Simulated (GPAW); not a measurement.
**MgO (Periclase): convergence and level of theory in optics**

Aim: to see which settings the spectrum of MgO (Periclase) depends on, and what each costs. The cell comes from an older database entry, whose edges can differ from later determinations, mostly by under a per cent.

Method: DFT, LDA, plane-wave PAW (GPAW data sets), scalar-relativistic, RPA, optical limit, in GPAW 26.7.0.

The database entry behind the starting cell differs from later determinations by our own check (about 0.1 % long), so it need not match the best structure at ambient conditions.

## Step 1: Starting point

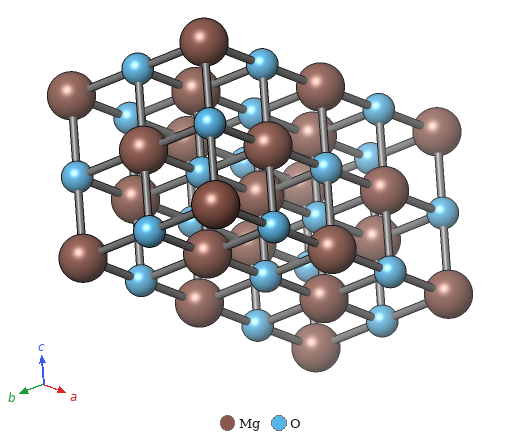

Start, viewed from a free direction; magnesium brown, oxygen blue. 2×1×1 cells are drawn. This picture shows the conventional cell, with its axes. Some periodic images of atoms are drawn too.

Coordinates:

```
Mg O
1.0
     0.00000    2.10850    2.10850
     2.10850    0.00000    2.10850
     2.10850    2.10850    0.00000
Mg O
1 1
Direct
  0.00000 0.00000 0.00000
  0.50000 0.50000 0.50000
```

## Step 2: Ground state

First the ground state: is it a metal or has it a gap?

This step: DFT, LDA, plane-wave PAW (GPAW data sets), scalar-relativistic, ground state (GPAW 26.7.0).

Input file gs.py:

```python
from ase import Atoms
from ase.dft.bandgap import bandgap
from gpaw import GPAW, PW, FermiDirac

atoms = Atoms(['Mg', 'O'],
              cell=[[0.000000000000, 2.108500000000, 2.108500000000],
                    [2.108500000000, 0.000000000000, 2.108500000000],
                    [2.108500000000, 2.108500000000, 0.000000000000]],
              scaled_positions=[[0.000000000000, 0.000000000000, 0.000000000000],
                                [0.500000000000, 0.500000000000, 0.500000000000]],
              pbc=[True, True, True])
atoms.calc = GPAW(mode=PW(500), xc='LDA', kpts={'size': (9, 9, 9), 'gamma': True},
                  occupations=FermiDirac(0.05), maxiter=150, txt='gs.txt')
print('energy (eV)', atoms.get_potential_energy())
print('Fermi level (eV)', atoms.calc.get_fermi_level())
print('valence electrons', atoms.calc.get_number_of_electrons())
print('gap (eV)', bandgap(atoms.calc, output=None)[0])
print('direct gap (eV)', bandgap(atoms.calc, direct=True, output=None)[0])
atoms.calc.write('gs.gpw')
```

Started as:

```
> OMP_NUM_THREADS=1 python gs.py
```

Numbers of over 12 decimals in the logs are rounded to 6 here.

Output:

```text
__  _  _
 | _ |_)|_||  |
 |__||  | ||/\| - 26.7.0

Versions:
  Python: 3.12.14
  ASE:    3.29.0
  Numpy:  2.5.5
  Scipy:  1.18.1
  Libxc:  7.0.0

Input parameters:
  mode=PW(ecut=500.0),
  kpts=MonkhorstPack(size=(9, 9, 9), gamma=True),
  maxiter=150,
  occupations=Occupations(name='fermi-dirac', width=0.05, fixmagmom=False),
  xc=XC(name='LDA')

Diagonalizing LCAO Hamiltonian
Converting LCAO to pw mode

[...]
|          1 |       -34.499 |     2.000 |
|          2 |       -34.499 |     2.000 |
[...]
|         10 |        28.455 |     0.000 |
|         11 |        28.455 |     0.000 |

Gap: 4.653 eV
Transition (v -> c):
  (s=0, k=0, n=7, [0.00, 0.00, 0.00]) -> (s=0, k=0, n=8, [0.00, 0.00, 0.00])
No difference between direct/indirect transitions

--- standard output ---
energy (eV) -13.140805
Fermi level (eV) 5.422701
valence electrons 16.0
gap (eV) 4.652817
direct gap (eV) 4.652817
[key lines of the parts left out:]
Converged in 8 steps
Free energy:     -13.140805
dipole moment: (-6.096018, -6.096018, -6.096018)  # |e|*Ang
```

Run time: 4.6 s. Hardware: 1 thread of Arm Neoverse V1, shared host; peak memory 0.13 GiB.

Numbers from this step:

- energy: -13.14 eV
- Fermi energy: 5.423 eV
- gap on the k-mesh: 4.653 eV
- direct gap on the mesh: 4.653 eV
- electrons: 16

There is a gap, 4.65 eV on this mesh (points off the mesh can give less), so no carriers' term is needed.

## Step 3: Bands for the response

At the fixed density, many empty bands are solved on the mesh of the response, since the spectrum sums over them.

This step: DFT, LDA, plane-wave PAW (GPAW data sets), scalar-relativistic, bands at fixed density (GPAW 26.7.0).

Input file nscf.py:

```python
from ase.dft.bandgap import bandgap
from gpaw import GPAW, FermiDirac

calc = GPAW('gs.gpw').fixed_density(kpts={'size': (16, 16, 16), 'gamma': True}, nbands=27, convergence={'bands': 21},
                                    occupations=FermiDirac(0.001), txt='nscf.txt')
print('gap (eV)', bandgap(calc, output=None)[0])
print('direct gap (eV)', bandgap(calc, direct=True, output=None)[0])
print('top band over the Fermi level (eV)', min(calc.get_eigenvalues(kpt=k)[20] for k in range(len(calc.get_ibz_k_points()))) - calc.get_fermi_level())
calc.write('full.gpw', mode='all')
```

Started as:

```
> OMP_NUM_THREADS=1 python nscf.py
```

Output:

```text
Diagonalizing LCAO Hamiltonian
Converting LCAO to pw mode
convergence criteria:
- Maximum integral of absolute [eigenst]ate change: 4e-08 eV^2 / valence electron
maximum number of iterations: 150

SCF iterations
|iter     |      energy | eigst |  dens |
|iter:   1||             | +2.95 |       |
|iter:   2||             | +1.01 |       |
|iter:   3||             | -1.06 |       |
|iter:   4||             | -3.12 |       |
|iter:   5||             | -4.97 |       |
|iter:   6||             | -6.87 |       |
|iter:   7||             | -7.83c|       |
SCF steps: 7
  __  _  _
 | _ |_)|_||  |
 |__||  | ||/\| - 26.7.0

Versions:
  Python: 3.12.14
  ASE:    3.29.0
  Numpy:  2.5.5
  Scipy:  1.18.1
  Libxc:  7.0.0

Input parameters:
  mode=PW(ecut=500.0),
  convergence={'bands': 21},
  gpts=array([16, 16, 16]),
  kpts=MonkhorstPack(size=(16, 16, 16), gamma=True),
  maxiter=150,
  nbands=27,
  occupations=Occupations(name='fermi-dirac', width=0.001, fixmagmom=False),
  parallel={},
  xc=XC(name='LDA')

--- standard output ---
gap (eV) 4.644345
direct gap (eV) 4.652817
top band over the Fermi level (eV) 34.361203
```

Wall time 23 s (1 thread); peak memory 0.17 GiB.

Numbers from this step:

```
gap on the k-mesh : 4.644 eV
```

## Step 4: Dielectric function, RPA

Local fields let the induced charge screen the field inside the cell, which as a rule lowers ε, most along directions where the density is uneven.

This step: DFT, LDA, plane-wave PAW (GPAW data sets), scalar-relativistic, RPA, optical limit (GPAW 26.7.0).

Input file df.py:

```python
from gpaw.response.df import DielectricFunction

df = DielectricFunction('full.gpw', frequencies={'type': 'nonlinear', 'domega0': 0.03, 'omega2': 8},
                        ecut=50,
                        eta=0.1,
                        nbands=21,
                        txt='df.txt')
for direction in ['x']:
    df.get_dielectric_function(xc='RPA', direction=direction, filename=f'df_{direction}.csv')
```

Started as:

```
> OMP_NUM_THREADS=1 python df.py
```

Output:

```text
Using integrator: PointIntegrator
NonLinearFrequencyDescriptor(from 0.000 to 114.687 eV, 552 points)
Nonperiodic BCs:  [False False False]
Using integrator: PointIntegrator
NonLinearFrequencyDescriptor(from 0.000 to 114.687 eV, 552 points)
Nonperiodic BCs:  [False False False]

Calculating chi0 body with:
    Ground state adapter containing:
    Number of spins: 1
    Number of kpoints: 4096
    Number of irreducible kpoints: 145
    Number of completely occupied states: 8
    Number of partially occupied states: 8

    Linear response parametrization:
    q_c: [0.0, 0.0, 0.0]
[...]
Calculating chi0 optical extensions with:
    Ground state adapter containing:
    Number of spins: 1
    Number of kpoints: 4096
    Number of irreducible kpoints: 145
    Number of completely occupied states: 8
    Number of partially occupied states: 8

    Linear response parametrization:
    Number of frequency points: 552
    Planewave cutoff: 50.0
    Number of bands: 21
    Number of planewaves: 15
    Broadening (eta): 0.1
Integrating chi0 head and wings.

Symmetries of q_c:
    Direct symmetries (Uq -> q): 48
    Indirect symmetries (TUq -> q): 0
In total 48 allowed symmetries.

145 groups of equivalent kpoints. 96.4599609375% reduction.

Integral kind: spectral function wings
```

Run time: 5.9 s. Hardware: 1 thread; peak memory 0.2 GiB.

Read-outs, printed or worked out from the files:

| Item | Value |
| --- | --- |
| electronic dielectric constant ε∞, mean over x, y and z (by symmetry where fewer were run) | 3.115 |
| main peak of Im epsilon, first axis | 11.05 eV |
| centre of weight of the strongest loss peak in the window | 23.36 eV |

The Im ε, E ∥ x has structure finer than the step of the table below, so its rows give means over 1 eV, whole bins alone (the curve runs from 0 to 29.9 eV). Peaks (eV: height): 5.6: 1.35, 8.4: 3.55, 11.0: 4.75, 15.2: 2.91, 17.8: 2.65.

Values under the direct gap are tails of Lorentzian lines. Im ε, E ∥ x against photon energy; means over each step:

| photon energy (eV) | Im ε, E ∥ x |
| --- | --- |
| 1 | 0.00455 |
| 2 | 0.0102 |
| 3 | 0.0196 |
| 4 | 0.0508 |
| 5 | 0.539 |
| 6 | 1.09 |
| 7 | 1.36 |
| 8 | 2.34 |
| 9 | 3.21 |
| 10 | 2.98 |
| 11 | 4.09 |
| 12 | 2.59 |
| 13 | 2.01 |
| 14 | 1.95 |
| 15 | 2.58 |
| 16 | 2.36 |
| 17 | 2.14 |
| 18 | 2.29 |
| 19 | 1.15 |
| 20 | 0.769 |
| 21 | 0.933 |
| 22 | 0.614 |
| 23 | 0.472 |
| 24 | 0.378 |
| 25 | 0.292 |
| 26 | 0.247 |
| 27 | 0.210 |
| 28 | 0.230 |
| 29 | 0.186 |

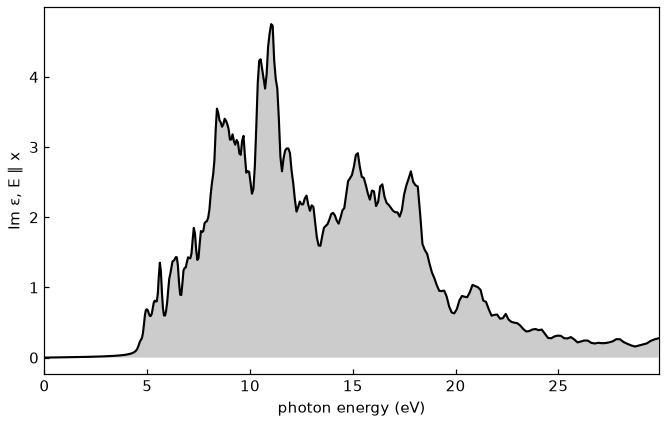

Im ε, E ∥ x against photon energy.

## Step 5: Long-range kernel, α = 0.2 with scissors of 1.5 eV

A model kernel that shifts strength to the edge, as excitons do.

This step: DFT, LDA, plane-wave PAW (GPAW data sets), scalar-relativistic, linear-response TDDFT with the long-range kernel, α = 0.2, optical limit (GPAW 26.7.0).

df.py: that of step 4 with these lines changed.

```diff
@@ -6,4 +6,5 @@
                         nbands=21,
+                        eshift=1.5,
                         txt='df.txt')
 for direction in ['x']:
-    df.get_dielectric_function(xc='RPA', direction=direction, filename=f'df_{direction}.csv')
+    df.get_dielectric_function(xc='LR0.2', direction=direction, filename=f'df_{direction}.csv')
```

Started as:

```
> OMP_NUM_THREADS=1 python df.py
```

Output:

```text
Using integrator: PointIntegrator
NonLinearFrequencyDescriptor(from 0.000 to 114.687 eV, 552 points)
Nonperiodic BCs:  [False False False]
Using integrator: PointIntegrator
NonLinearFrequencyDescriptor(from 0.000 to 114.687 eV, 552 points)
Nonperiodic BCs:  [False False False]

Calculating chi0 body with:
    Ground state adapter containing:
    Number of spins: 1
    Number of kpoints: 4096
    Number of irreducible kpoints: 145
    Number of completely occupied states: 8
    Number of partially occupied states: 8

    Linear response parametrization:
    q_c: [0.0, 0.0, 0.0]
[...]
Calculating chi0 optical extensions with:
    Ground state adapter containing:
    Number of spins: 1
    Number of kpoints: 4096
    Number of irreducible kpoints: 145
    Number of completely occupied states: 8
    Number of partially occupied states: 8

    Linear response parametrization:
    Number of frequency points: 552
    Planewave cutoff: 50.0
    Number of bands: 21
    Number of planewaves: 15
    Broadening (eta): 0.1
Integrating chi0 head and wings.

Symmetries of q_c:
    Direct symmetries (Uq -> q): 48
    Indirect symmetries (TUq -> q): 0
In total 48 allowed symmetries.

145 groups of equivalent kpoints. 96.4599609375% reduction.

Integral kind: spectral function wings
```

Elapsed: 5.9 s, on 1 thread; peak memory 0.2 GiB.

Read-outs, printed or worked out from the files:

| Item | Value |
| --- | --- |
| electronic dielectric constant ε∞, mean over x, y and z (by symmetry where fewer were run) | 2.921 |
| main peak of Im epsilon, first axis | 12.51 eV |
| centre of weight of the strongest loss peak in the window | 24.93 eV |

The Im ε has structure finer than the step of the table below, so its rows give means over 2 eV, whole bins alone (the curve runs from 0 to 29.9 eV). Peaks (eV: height): base run 5.6: 1.35, 8.4: 3.55, 11.0: 4.75, 15.2: 2.91, 17.8: 2.65; long-range kernel, α = 0.2 with scissors of 1.5 eV 7.1: 1.42, 7.9: 1.58, 9.9: 3.90, 12.5: 4.85, 16.6: 2.90.

The runs together. Table of Im ε by photon energy; means over each step:

| photon energy (eV) | base run | long-range kernel, α = 0.2 with scissors of 1.5 eV |
| --- | --- | --- |
| 2 | 0.0107 | 0.00633 |
| 4 | 0.124 | 0.0183 |
| 6 | 1.02 | 0.326 |
| 8 | 2.39 | 1.35 |
| 10 | 3.31 | 3.01 |
| 12 | 2.84 | 3.66 |
| 14 | 2.03 | 2.29 |
| 16 | 2.41 | 2.29 |
| 18 | 2.00 | 2.22 |
| 20 | 0.869 | 1.65 |
| 22 | 0.663 | 0.828 |
| 24 | 0.368 | 0.529 |
| 26 | 0.249 | 0.329 |
| 28 | 0.210 | 0.226 |

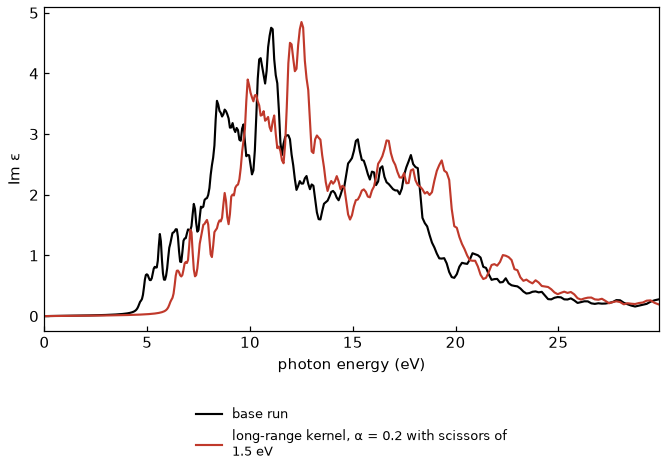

Im ε, plotted against photon energy.

ε∞ goes from 3.11 to 2.92, the main peak goes from 11.1 to 12.5 eV and the centre of weight of the strongest loss peak goes from 23.4 to 24.9 eV, at about the same cost with the bands' step included (this step alone took 5.9 s, against 5.9 s). Kernel and scissors change together here, so their effects are mixed.

## Step 6: Scissors of 1 eV

The gap is opened by hand; the transitions move up and the static response falls.

This step: DFT, LDA, plane-wave PAW (GPAW data sets), scalar-relativistic, RPA, optical limit (GPAW 26.7.0).

Input file df.py:

```python
from gpaw.response.df import DielectricFunction

df = DielectricFunction('full.gpw', frequencies={'type': 'nonlinear', 'domega0': 0.03, 'omega2': 8},
                        ecut=50,
                        eta=0.1,
                        nbands=21,
                        eshift=1,
                        txt='df.txt')
for direction in ['x']:
    df.get_dielectric_function(xc='RPA', direction=direction, filename=f'df_{direction}.csv')
```

Started as:

```
> OMP_NUM_THREADS=1 python df.py
```

Output:

```text
Using integrator: PointIntegrator
NonLinearFrequencyDescriptor(from 0.000 to 114.687 eV, 552 points)
Nonperiodic BCs:  [False False False]
Using integrator: PointIntegrator
NonLinearFrequencyDescriptor(from 0.000 to 114.687 eV, 552 points)
Nonperiodic BCs:  [False False False]

Calculating chi0 body with:
    Ground state adapter containing:
    Number of spins: 1
    Number of kpoints: 4096
    Number of irreducible kpoints: 145
    Number of completely occupied states: 8
    Number of partially occupied states: 8

    Linear response parametrization:
    q_c: [0.0, 0.0, 0.0]
[...]
Calculating chi0 optical extensions with:
    Ground state adapter containing:
    Number of spins: 1
    Number of kpoints: 4096
    Number of irreducible kpoints: 145
    Number of completely occupied states: 8
    Number of partially occupied states: 8

    Linear response parametrization:
    Number of frequency points: 552
    Planewave cutoff: 50.0
    Number of bands: 21
    Number of planewaves: 15
    Broadening (eta): 0.1
Integrating chi0 head and wings.

Symmetries of q_c:
    Direct symmetries (Uq -> q): 48
    Indirect symmetries (TUq -> q): 0
In total 48 allowed symmetries.

145 groups of equivalent kpoints. 96.4599609375% reduction.

Integral kind: spectral function wings
```

Wall time 5.9 s (1 thread); peak memory 0.2 GiB.

Read-outs, printed or worked out from the files:

```
electronic dielectric constant ε∞, mean over x, y and z (by symmetry where fewer were run) : 2.938
main peak of Im epsilon, first axis                                                        : 12.05 eV
centre of weight of the strongest loss peak in the window                                  : 24.47 eV
```

The Im ε has structure finer than the step of the table below, so its rows give means over 2 eV, whole bins alone (the curve runs from 0 to 29.9 eV). Peaks (eV: height): base run 5.6: 1.35, 8.4: 3.55, 11.0: 4.75, 15.2: 2.91, 17.8: 2.65; scissors of 1 eV 6.6: 1.31, 9.4: 3.55, 12.0: 4.74, 16.2: 2.93, 18.9: 2.64.

The runs together. Table of Im ε by photon energy; means over each step:

```
photon energy (eV)  base run  scissors of 1 eV
                 2    0.0107           0.00707
                 4     0.124            0.0228
                 6      1.02             0.511
                 8      2.39              1.46
                10      3.31              3.03
                12      2.84              3.55
                14      2.03              2.06
                16      2.41              2.39
                18      2.00              2.29
                20     0.869              1.28
                22     0.663             0.835
                24     0.368             0.482
                26     0.249             0.302
                28     0.210             0.226
```

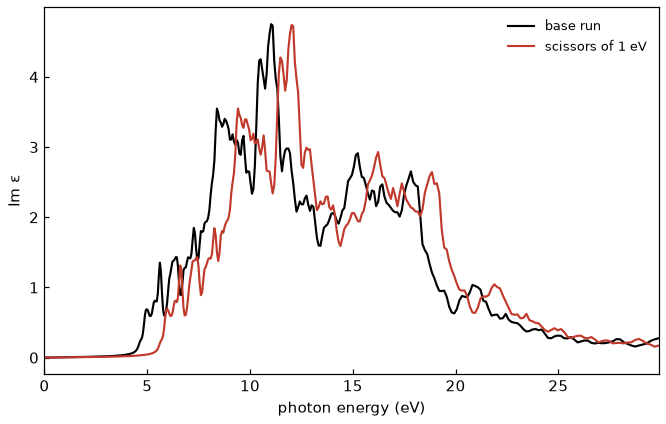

Im ε against photon energy.

ε∞ goes from 3.11 to 2.94, the main peak goes from 11.1 to 12.1 eV and the centre of weight of the strongest loss peak goes from 23.4 to 24.5 eV, at about the same cost with the bands' step included (this step alone took 5.9 s, against 5.9 s).

## Step 7: Bootstrap kernel with scissors of 0.5 eV

A long-range kernel whose strength is iterated with ε.

This step: DFT, LDA, plane-wave PAW (GPAW data sets), scalar-relativistic, linear-response TDDFT with the bootstrap kernel, optical limit (GPAW 26.7.0).

Input file df.py:

```python
from gpaw.response.df import DielectricFunction

df = DielectricFunction('full.gpw', frequencies={'type': 'nonlinear', 'domega0': 0.03, 'omega2': 8},
                        ecut=50,
                        eta=0.1,
                        nbands=21,
                        eshift=0.5,
                        txt='df.txt')
for direction in ['x']:
    df.get_dielectric_function(xc='Bootstrap', direction=direction, filename=f'df_{direction}.csv')
```

Started as:

```
> OMP_NUM_THREADS=1 python df.py
```

Output:

```text
Using integrator: PointIntegrator
NonLinearFrequencyDescriptor(from 0.000 to 114.687 eV, 552 points)
Nonperiodic BCs:  [False False False]
Using integrator: PointIntegrator
NonLinearFrequencyDescriptor(from 0.000 to 114.687 eV, 552 points)
Nonperiodic BCs:  [False False False]

Calculating chi0 body with:
    Ground state adapter containing:
    Number of spins: 1
    Number of kpoints: 4096
    Number of irreducible kpoints: 145
    Number of completely occupied states: 8
    Number of partially occupied states: 8

    Linear response parametrization:
    q_c: [0.0, 0.0, 0.0]
[...]
Calculating chi0 optical extensions with:
    Ground state adapter containing:
    Number of spins: 1
    Number of kpoints: 4096
    Number of irreducible kpoints: 145
    Number of completely occupied states: 8
    Number of partially occupied states: 8

    Linear response parametrization:
    Number of frequency points: 552
    Planewave cutoff: 50.0
    Number of bands: 21
    Number of planewaves: 15
    Broadening (eta): 0.1
Integrating chi0 head and wings.

Symmetries of q_c:
    Direct symmetries (Uq -> q): 48
    Indirect symmetries (TUq -> q): 0
In total 48 allowed symmetries.

145 groups of equivalent kpoints. 96.4599609375% reduction.

Integral kind: spectral function wings
```

The job ended after 5.9 s (1 thread; peak memory 0.2 GiB).

Read-outs, printed or worked out from the files:

| Quantity | Value |
| --- | --- |
| electronic dielectric constant ε∞, mean over x, y and z (by symmetry where fewer were run) | 3.722 |
| main peak of Im epsilon, first axis | 8.816 eV |
| centre of weight of the strongest loss peak in the window | 22.85 eV |

The Im ε has structure finer than the step of the table below, so its rows give means over 2 eV, whole bins alone (the curve runs from 0 to 29.9 eV). Peaks (eV: height): base run 5.6: 1.35, 8.4: 3.55, 11.0: 4.75, 15.2: 2.91, 17.8: 2.65; bootstrap kernel with scissors of 0.5 eV 6.1: 3.11, 6.7: 3.42, 7.7: 4.40, 8.8: 7.09, 10.8: 5.85, 15.6: 2.67.

The runs together. The Im ε by photon energy; means over each step:

```csv
photon energy (eV),base run,bootstrap kernel with scissors of 0.5 eV
2,0.0107,0.0159
4,0.124,0.0782
6,1.02,2.01
8,2.39,4.42
10,3.31,4.44
12,2.84,2.98
14,2.03,1.96
16,2.41,2.23
18,2.00,1.66
20,0.869,0.685
22,0.663,0.595
24,0.368,0.341
26,0.249,0.230
28,0.210,0.197
```

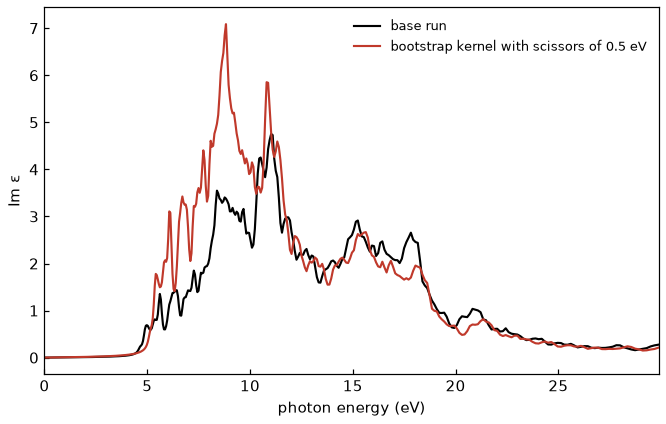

Im ε against photon energy.

ε∞ goes from 3.11 to 3.72, the main peak, at 11.1 eV before, now lies at 8.82 eV and the centre of weight of the strongest loss peak goes from 23.4 to 22.8 eV, at about the same cost with the bands' step included (this step alone took 5.9 s, against 5.9 s). Kernel and scissors change together here, so their effects are mixed.

(Continued in part 2 of 2.)

[Machine, clock and banner lines and Python warnings are left out of the logs.]

[Logs are printed without paths, hosts, clocks, repeated set-up lines and the standing remarks that a program may print on its own settings, such as how far it seeks lower states.]

[Hosts, paths, dates, database ids (printed as entryN), source tags and the programs' standing remarks are cut or masked in the printed files.]
